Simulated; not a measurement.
**BaTiO$_{3}$: field-gradient calculation**

- system: BaTiO$_{3}$ (5 atoms in the cell)
- method: DFT, PBE, plane waves, PAW, no spin polarisation

The structure derives from an entry of the Crystallography Open Database. Figures and captions count atoms from 1; the log counts them from 0 in places.

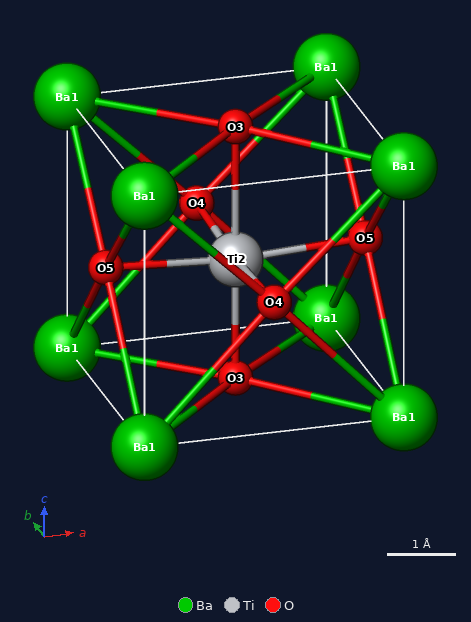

**Figure 1.** The structure (ball-and-stick view of the cell of the calculation, seen at an oblique angle; atoms are numbered from 1 in the order of the input).

**Input**
```yaml
crystal:
  lattice:
    - [3.9998, 0.0, 0.0]
    - [0.0, 3.9998, 0.0]
    - [0.0, 0.0, 4.018]
  atoms:
    - { symbol: Ba, position: [0.0, 0.0, 0.0] }
    - { symbol: Ti, position: [0.5, 0.5, 0.49] }
    - { symbol: O, position: [0.5, 0.5, 0.019] }
    - { symbol: O, position: [0.5, 0.0, 0.517] }
    - { symbol: O, position: [0.0, 0.5, 0.517] }
kpoints:
  mp_grid: { grid: [6, 6, 6] }
scf:
  occupations: { method: fermi_dirac, width: 0.02 }
  convergence: { dr2_threshold: 1.0e-08 }
hamiltonian:
  xc: pbe
  pseudopotentials: { kind: paw }
output:
  forces: true
  stress: true
  populations: true
  efg:
    quadrupole_moments_barn: { Ba: 0.236, Ti: 0.247, O: -0.02558 }
    contact_densities: true
  write_density: true
  write_potential: true
  elf: true
  volumetric_format: npy
```

Machine: 1 thread of Arm Neoverse V1, 24 GiB of memory available, shared host.

Launch command:
```bash
dft run input.yaml --threads 1 --pin off --max-ram 3072MiB --backend cpu --events-out ev --progress --plain --runs-dir out
```

**Output**
```
Warning: output.stress: scf.convergence.dr2_threshold = 1e-8 eV is looser than the 5e-10 eV advised for a printed stress (1e-10 eV for each atom of the cell: 5). What an SCF threshold leaves in a stress goes as its square root, and in the free energy as the threshold itself, and one threshold admits the most on a small cell: of the crystals measured, under no hybrid functional and no lock of the moments, on runs that ended without the residual-converged pass, on stresses that held no estimate of that error, the worst erred by over 100 MPa in a component at 1e-7 eV an atom and by under 5 at 1e-10. Set scf.convergence.dr2_threshold to 5e-10 eV or tighter. The threshold is an SCF's pass mark: one that does not reach it within its budget of iterations ends unconverged, or closes short of it on a stop that the run arms, and scf.convergence.dr2_threshold's page says what that costs each kind of run
Ba: output.efg is read without spin–orbit coupling, which moves field gradients at and beside such atoms by some per cent and up to a factor of two; PAW files take it under magnetization.noncollinear and magnetization.spin_orbit
Engine: dft, aarch64-unknown-linux-gnu
Pseudopotentials: kind: paw
Pseudopotential: Ba, paw, valence charge 10, recommended cutoff 420 eV (normal), Ba.paw
Pseudopotential: Ti, paw, valence charge 12, recommended cutoff 420 eV (normal), Ti.paw
Pseudopotential: O, paw, valence charge 6, recommended cutoff 420 eV (normal), O.paw
Functional definition: PBE
  parameter kappa = 0.804
  parameter beta = 0.06672455060314922
  exchange = pbe_x(kappa = kappa, mu = beta*pi^2/3)
  correlation = pbe_c(beta = beta)
Crystal: 5 atoms, lattice volume = 64.282 Å³
Basis set: ecut = 420 eV, 1237 PW (Γ), exchange–correlation on 54×54×54 points (8 copies of the dense FFT grid, shifted against one another)
Bands: 25, of which v1, the nominal top of the filled ones, is band 20 counted from 1 (19 counted from 0)
Symmetry: 8 space group operations
Space group: P4mm (ITA 99), of the structure as read, at distance tolerance 4.0e-5 Å
k-points: 40 of 216 (time reversal used)
Non-local potential: Ba, projectors of the file, l = 0: 3, l = 1: 2, l = 2: 2, l = 3: 2
Non-local potential: Ti, projectors of the file, l = 0: 3, l = 1: 2, l = 2: 3, l = 3: 1
Non-local potential: O, projectors of the file, l = 0: 2, l = 1: 2, l = 2: 1
PAW form: soft (Blöchl's): semilocal exchange-correlation on the pseudo side does not see the compensation charge
PAW one-centre angular grid: Ba, 194 points (default); XC on 64 Gauss nodes
PAW one-centre angular grid: Ti, 590 points (default); XC on 64 Gauss nodes
PAW one-centre angular grid: O, 110 points (default); XC on 64 Gauss nodes
Initial density: superposition of atomic densities (neutral atoms: chi_scale 0, normalization atom), corrected by the library's trained network
Initial wavefunctions: pseudopotential atomic-orbital guess
Functional: x = pbe(κ = 0.804, μ = 0.2195149727645171), c = pbe(β = 0.06672455060314922)
SCF iter   1: F=—  HF=-10159.577855 eV  |F-HF|=—  |Δ(HF+E_count)|=         —  Δρ=1.59e-3  dr2=9.92e-4  ethr=1.77e-3  ⟨swp⟩=6.3  Hψ=5041  notcnv=0
preconditioner: auto → Resta (q_TF=auto, 2.521 Å⁻¹)  ε∞=5.9  [insulator: Δε(μ)=1.818 eV  Ē_g=11.890 eV  σ=0.020 eV  W_gap=1.00  n_scr=18 (ndim 8)  ℏωp=26.2 eV  f_vac=0.000  D(μ)=0.00/eV (n_scr^D=0)  ε∞_Penn≈5.9]
SCF iter   2: F=—  HF=-10159.578156 eV  |F-HF|=—  |Δ(HF+E_count)|=   3.00e-4  Δρ=7.77e-4  dr2=2.53e-4  ethr=2.48e-6  ⟨swp⟩=2.0  Hψ=2118  notcnv=0  defer=11
SCF iter   3: F=—  HF=-10159.578296 eV  |F-HF|=—  |Δ(HF+E_count)|=   1.40e-4  Δρ=1.09e-4  dr2=1.37e-5  ethr=6.33e-7  ⟨swp⟩=2.8  Hψ=1462  notcnv=0  defer=11
SCF iter   4: F=—  HF=-10159.577569 eV  |F-HF|=—  |Δ(HF+E_count)|=   7.27e-4  Δρ=5.39e-5  dr2=2.06e-6  ethr=3.41e-8  ⟨swp⟩=2.0  Hψ=1720  notcnv=0  defer=11
SCF iter   5: F=—  HF=-10159.577571 eV  |F-HF|=—  |Δ(HF+E_count)|=   2.10e-6  Δρ=1.77e-5  dr2=1.29e-7  ethr=5.16e-9  ⟨swp⟩=2.4  Hψ=1698  notcnv=0  defer=11
SCF iter   6: F=-10159.577571 eV  HF=-10159.577571 eV  |F-HF|=1.22e-9  |Δ(HF+E_count)|=   8.27e-9  Δρ=4.03e-6  dr2=6.41e-9  ethr=2.50e-11  ⟨swp⟩=10.2  Hψ=7527  notcnv=0
SCF 1 converged in 6 iterations: F = -10159.577571 eV  dr2 = 6.41e-9
  greatest PAW one-centre occupation: 0.999 electrons in one spin orbital (limit 2), on the Ti atom at site 1 (counted from 0), in its partial waves of l = 0
SCF converged after 6 iterations
Free energy (F): -10159.577571 eV
Harris-Foulkes:  -10159.577571 eV  (|F-HF|=1.22e-9)
Internal energy: -10159.577571 eV  (E = F + TS)
E sigma→0 (E₀):  -10159.577571 eV
Fermi energy:    11.225876 eV
--- Per-component energies (eV) ---
  E_band       = -141.292507
  E_kinetic    = 970.191279
  E_local      = -2101.870260  (includes V_loc(G=0)·N_el)
  E_nonlocal   = 203.558879
  E_hartree    = 821.006973
  E_xc         = -491.545712
  E_vxc        = -546.243459  (∫ρ·V_xc dr)
  E_paw        = -6744.548207  (= ΣΔE_a)
  E_vpaw       = -308.951225  (= ΣTr[D̂ρ^β])
  E_aug_tail   = 0.007416  (compensation charges beyond the density's cutoff)
  E_ewald      = -2816.377938
  E_smearing   = -0.000000  (= −TS)
  E_closure    = 0.000000  (closes the sum)
  Σ components = -10159.577571   (vs F -10159.577571, Δ=0.00e0)
--- Forces (eV/Å), atoms counted from 1 ---
  atom   1  Ba     0.00000000     0.00000000     0.04194138
  atom   2  Ti    -0.00000000     0.00000000    -0.15143701
  atom   3  O      0.00000000     0.00000000     0.31151529
  atom   4  O     -0.00000000     0.00000000    -0.10101128
  atom   5  O     -0.00000000    -0.00000000    -0.10101128
  max |Σ_I F_I| component: 2.91e-6 eV/Å
--- Stress (GPa, compression-positive) ---
        2.132985       0.000000       0.000000
        0.000000       2.132985       0.000000
        0.000000       0.000000       3.018134
  P = ⅓ Tr σ = 2.4280 GPa (24.280 kbar)
--- PAW observables at the nuclei: V_zz in 10²¹ V/m², potentials from the cell's mean, atoms counted from 1 ---
  atom   1  Ba V_zz =    -0.261303   η = 0.0000   by run symmetry: allowed   C_q = -1.4911 MHz
            electrostatic potential = -9627.900421 V   contact ρ = 2065457.809408 e/Å³
  atom   2  Ti V_zz =    +0.040815   η = 0.0000   by run symmetry: allowed   C_q = +0.2438 MHz
            electrostatic potential = -2530.131173 V   contact ρ = 56791.091018 e/Å³
  atom   3  O  V_zz =    +2.008654   η = 0.0000   by run symmetry: allowed   C_q = -1.2424 MHz
            electrostatic potential = -627.981454 V   contact ρ = 2157.580434 e/Å³
  atom   4  O  V_zz =    +2.740993   η = 0.0154   by run symmetry: allowed   C_q = -1.6954 MHz
            electrostatic potential = -628.054531 V   contact ρ = 2157.385586 e/Å³
  atom   5  O  V_zz =    +2.740993   η = 0.0154   by run symmetry: allowed   C_q = -1.6954 MHz
            electrostatic potential = -628.054531 V   contact ρ = 2157.385586 e/Å³
--- Band table (eV; the first three rows and the last of 40) ---
  k-point 0: bands = ["-46.2074", "-22.4593", "-22.4290", "-22.4290", "-14.3772", "-6.5687", "-5.9269", "-5.8692", "0.4302", "0.4302", "0.4322", "8.0019", "8.0140", "8.0140", "9.0603", "9.0603", "9.1492", "10.0357", "10.0503", "10.0503", "12.1382", "12.3491", "12.3491", "14.3308", "14.4272"]
  k-point 1: bands = ["-46.2072", "-22.4719", "-22.4285", "-22.4285", "-14.3484", "-6.5788", "-5.9113", "-5.8614", "0.4697", "0.4697", "0.5393", "7.5535", "7.9345", "7.9345", "8.8021", "8.8021", "8.9393", "9.4845", "9.9331", "9.9331", "12.1690", "12.7848", "12.7848", "14.3299", "15.0643"]
  k-point 2: bands = ["-46.2068", "-22.4967", "-22.4275", "-22.4275", "-14.2896", "-6.6902", "-5.8455", "-5.7699", "0.5519", "0.5519", "0.7504", "6.6976", "7.7030", "7.7030", "8.4794", "8.4794", "8.5742", "8.7123", "9.7284", "9.7284", "12.2325", "13.5425", "13.5425", "14.3303", "15.9825"]
  k-point 39: bands = ["-46.2049", "-22.5030", "-22.4750", "-22.4750", "-14.1129", "-5.7298", "-5.6439", "-5.6439", "-0.2879", "-0.2879", "-0.2651", "5.8483", "6.5033", "6.5337", "7.9221", "7.9221", "7.9500", "10.2185", "10.2185", "10.3020", "14.5084", "14.5084", "14.5103", "16.9426", "17.1093"]
--- Löwdin populations: 5 sites ---
  site symbol       q [e]
     0     Ba      8.2269
     1     Ti     10.7887
     2      O      6.8619
     3      O      6.8830
     4      O      6.8830
  spilling = 0.008910 (of n_electrons = 40.000000)
```

**File populations.tsv**
```
# site	symbol	l	j	q
# orbitals = lowdin
# n_electrons = 40.000000
# spilling = 0.008910
0	Ba	0_5S	-	1.923837
0	Ba	0_6S	-	0.354605
0	Ba	1_5P	-	5.948465
1	Ti	0_3S	-	1.909967
1	Ti	0_4S	-	0.498801
1	Ti	1_3P	-	5.986972
1	Ti	2_3D	-	2.393004
2	O	0_2S	-	1.799221
2	O	1_2P	-	5.062670
3	O	0_2S	-	1.798952
3	O	1_2P	-	5.084069
4	O	0_2S	-	1.798952
4	O	1_2P	-	5.084069
```

**File rho_z.tsv**
```
# z_ang	rho[e/angstrom^3]
# format = dft-planar-average/11
# lattice	3.999800000	0.000000000	0.000000000
# lattice	0.000000000	3.999800000	0.000000000
# lattice	0.000000000	0.000000000	4.018000000
# sites	5
# site	56	0.000000000	0.000000000	0.000000000
# site	22	1.999900000	1.999900000	1.968820000
# site	8	1.999900000	1.999900000	0.076342000
# site	8	1.999900000	0.000000000	2.077306000
# site	8	0.000000000	1.999900000	2.077306000
0.000000	7.363070e-1
0.148815	7.383877e-1
0.297630	6.759119e-1
0.446444	5.668457e-1
0.595259	4.439622e-1
0.744074	3.360163e-1
0.892889	2.572724e-1
1.041704	2.192214e-1
1.190519	2.397698e-1
1.339333	3.502930e-1
1.488148	5.772954e-1
1.636963	9.074290e-1
1.785778	1.252389e0
1.934593	1.483464e0
2.083407	1.517107e0
2.232222	1.340189e0
2.381037	1.009568e0
2.529852	6.531966e-1
2.678667	3.955094e-1
2.827481	2.648691e-1
2.976296	2.232130e-1
3.125111	2.389080e-1
3.273926	2.935188e-1
3.422741	3.713224e-1
3.571556	4.646874e-1
3.720370	5.715141e-1
3.869185	6.729148e-1
```

**File v_z.tsv**
```
# z_ang	v_es[eV]	v_tot[eV]
# format = dft-planar-average/11
# xc	pbe
# density_cutoff_ev	1680
# datasets	Ba=:simpson_from_first_knot:soft	Ti=:simpson_from_first_knot:soft	O=:simpson_from_first_knot:soft
# lattice	3.999800000	0.000000000	0.000000000
# lattice	0.000000000	3.999800000	0.000000000
# lattice	0.000000000	0.000000000	4.018000000
# sites	5
# site	56	0.000000000	0.000000000	0.000000000
# site	22	1.999900000	1.999900000	1.968820000
# site	8	1.999900000	1.999900000	0.076342000
# site	8	1.999900000	0.000000000	2.077306000
# site	8	0.000000000	1.999900000	2.077306000
0.000000	9.664840e-1	-1.167675e1
0.148815	1.153207e0	-1.141920e1
0.297630	2.229629e0	-9.971401e0
0.446444	3.970994e0	-7.592749e0
0.595259	6.111992e0	-4.646886e0
0.744074	8.254039e0	-1.693140e0
0.892889	9.688636e0	3.433687e-1
1.041704	1.035603e1	1.273615e0
1.190519	1.013760e1	9.631248e-1
1.339333	9.159030e0	-7.492781e-1
1.488148	7.018424e0	-4.040265e0
1.636963	4.254329e0	-7.953029e0
1.785778	1.965412e0	-1.114630e1
1.934593	4.029205e-1	-1.323891e1
2.083407	3.847359e-2	-1.371071e1
2.232222	9.719659e-1	-1.243909e1
2.381037	3.072479e0	-9.618370e0
2.529852	5.811474e0	-5.831087e0
2.678667	8.769295e0	-1.693052e0
2.827481	1.059922e1	1.101318e0
2.976296	1.077574e1	1.583652e0
3.125111	1.003980e1	7.935021e-1
3.273926	8.794588e0	-8.273744e-1
3.422741	7.186731e0	-3.116055e0
3.571556	5.098840e0	-6.013857e0
3.720370	3.147608e0	-8.721999e0
3.869185	1.692994e0	-1.070148e1
```

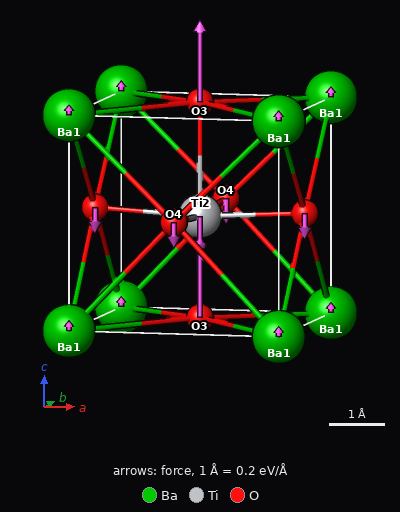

**Figure 2.** Forces on the atoms as pink arrows (ball-and-stick view of the cell of the calculation, seen slightly off an axis; atoms are numbered from 1 in the order of the input). The largest act on O3 (0.31 eV/Å); Ti2 (0.15 eV/Å); O4, O5 (0.10 eV/Å). The geometry is not a stationary point of this energy.

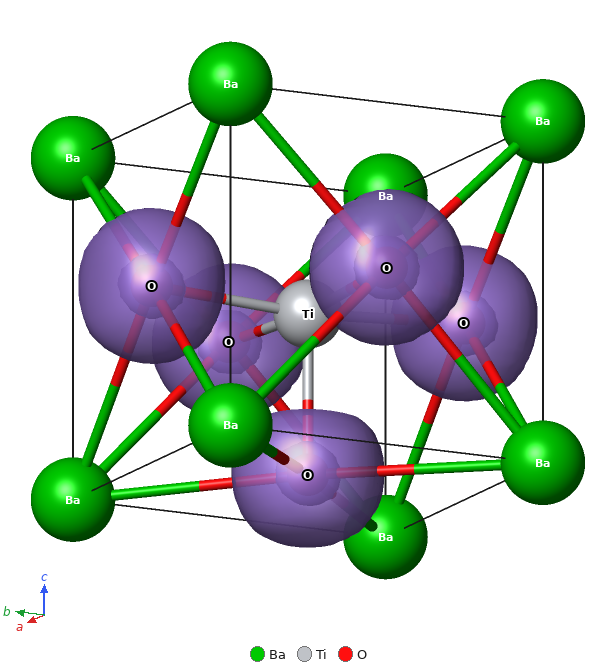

**Figure 3.** Isosurface of the electron localisation function at 0.7 (purple), seen at an oblique angle. Only the valence region is drawn (cores and ρ < 0.01 e/Å³ removed). Sticks mark near contacts. The outline is the cell set on symmetry axes. Along the contacts the grid gives the following. Ti–O (1.89 Å): the ELF is about 0.25 at the midpoint. Ba–O (2.79 Å): the ELF is about 0.15 at the midpoint, which marks ionic bonding with no shared pair. In a PAW calculation such maps are meaningful between the atoms, not at the nuclei.

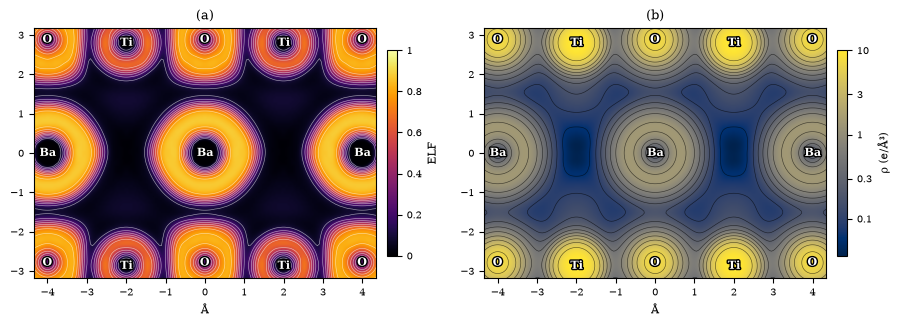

**Figure 4.** (a) electron localisation function; (b) valence electron density on the (101̄) plane of the conventional cell. Atoms in the plane: Ba, Ti and O. Ba–O (2.79 Å): the density is about 0.21 e/Å³ at the midpoint; the ELF is about 0.15 at the midpoint, which marks ionic bonding with no shared pair. Ti–O (2.00 Å): the density is about 0.63 e/Å³ at the midpoint; the ELF is about 0.20 at the midpoint. Ba–O (2.88 Å): the density is about 0.18 e/Å³ at the midpoint; the ELF is about 0.10 at the midpoint (ionic bonding with no shared pair). Away from the nuclei the density in this plane falls to 0.04 e/Å³ at its lowest. The strong features right at Ba and Ti lie inside the PAW spheres (semicore, d or f shells) and say nothing about bonding.

**Summary**

```tsv
quantity	value
outcome	converged
space group (tolerance 0.01 Å)	P4mm (99)
electrons treated	40
free energy	−10159.5776 eV
Fermi energy	11.226 eV
gap on the k-point mesh	1.84 eV
pressure	2.43 GPa
field gradient V_zz (10²¹ V/m²)	Ba −0.26, Ti 0.0408, O 2.01, O 2.74, O 2.74
largest force (length of the vector)	0.312 eV/Å
wall time	15 s
peak memory	0.46 GiB
```

**Notes**

Settings chosen away from the usual ones: scf.convergence.dr2_threshold = 1e-08. The program warns: the field gradients leave out spin–orbit coupling; the SCF threshold is looser than advised for the printed stress.
